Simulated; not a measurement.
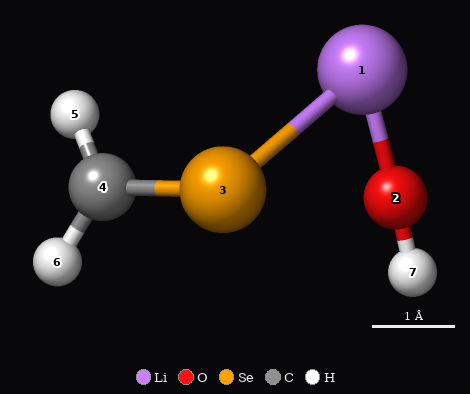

**Figure 1.** The input geometry (ball-and-stick view, seen at a tilt; atoms are numbered from 1 in the order of the input). Sticks mark near contacts. Bond lengths as drawn: C–H 1.08 Å, C–Se 1.75 Å, H–O 0.95 Å, Li–O 1.63 Å and Li–Se 2.47 Å.

# CH₃LiOSe: single-point calculation

The run: single-point calculation of CH₃LiOSe. Method and program: RKS r2SCAN-D4/def2-TZVPP.

The geometry comes from this level: PBE0-D4/def2-TZVP.

Input
```yaml
crystal:
  periodic: [false, false, false]
  atoms:
    - {symbol: Li, position_ang: [-0.945552, 2.056734, -0.977567]}
    - {symbol: O, position_ang: [-1.896547, 0.727661, -1.021875]}
    - {symbol: Se, position_ang: [0.458166, 0.023322, -1.006169]}
    - {symbol: C, position_ang: [1.195110, -0.234201, 0.559275]}
    - {symbol: H, position_ang: [1.503099, 0.586290, 1.198070]}
    - {symbol: H, position_ang: [1.255532, -1.232992, 0.978223]}
    - {symbol: H, position_ang: [-2.437209, -0.055772, -1.019299]}
basis:
  gaussian: {orbitals: def2-TZVPP}
hamiltonian: {xc: r2scan, dispersion: d4}
```

Machine: 2 threads of Arm Neoverse V2, 23 GiB of memory available, shared host.

Run as:
```bash
dft run in.yaml --threads 2 --pin off --events-out ev --progress --plain --max-ram 4352MiB
```

Log
```
Functional definition: r2SCAN
  name "r2SCAN"
  cite "Furness, Kaplan, Ning, Perdew & Sun, J. Phys. Chem. Lett. 11, 8208 (2020) doi:10.1021/acs.jpclett.0c02405"
  cite "Furness, Kaplan, Ning, Perdew & Sun, J. Phys. Chem. Lett. 11, 9248 (2020) doi:10.1021/acs.jpclett.0c03077"
  parent r2scan
  parameter k0 = 0.174
  parameter k1 = 0.065
  parameter a1 = 4.9479
  exchange = r2scan_x(k0 = k0, k1 = k1, a1 = a1)
  correlation = r2scan_c
1040 factors; their error is unknown
mean field evaluation 1: about -68671.3193 eV, gradient 8.8e1 eV
mean field evaluation 2: about -68558.3225 eV, gradient 1.9e2 eV
mean field evaluation 4: about -68682.0063 eV, gradient 4.2e1 eV
mean field evaluation 8: about -68686.6635 eV, gradient 1.2e-1 eV
mean field evaluation 16: about -68686.6283 eV, gradient 6.3e-4 eV
mean field -68686.62825750 eV, -2524.1870309942 hartree, gradient 6.3e-5 eV, S^2 0.000000; 0 other end points of the search recorded, 0 dependent functions left out
reference -68686.62827340 eV, -2524.1870315787 hartree; 27, 27 occupied and 144, 144 virtual orbitals, 1040 factors
Total energy: -68686.65598901 eV, -2524.1880501085 hartree
```

Summary

```json
{"quantity": "outcome", "value": "converged"}
{"quantity": "total energy", "value": "−68686.6560 eV"}
{"quantity": "mean-field energy", "value": "−68686.6283 eV"}
{"quantity": "dispersion energy", "value": "−0.0277 eV"}
{"quantity": "SCF solution under orbital rotations", "value": "stable"}
{"quantity": "wall time", "value": "4.6 s (CPU time 8.7 s)"}
{"quantity": "peak memory", "value": "0.2 GiB"}
```
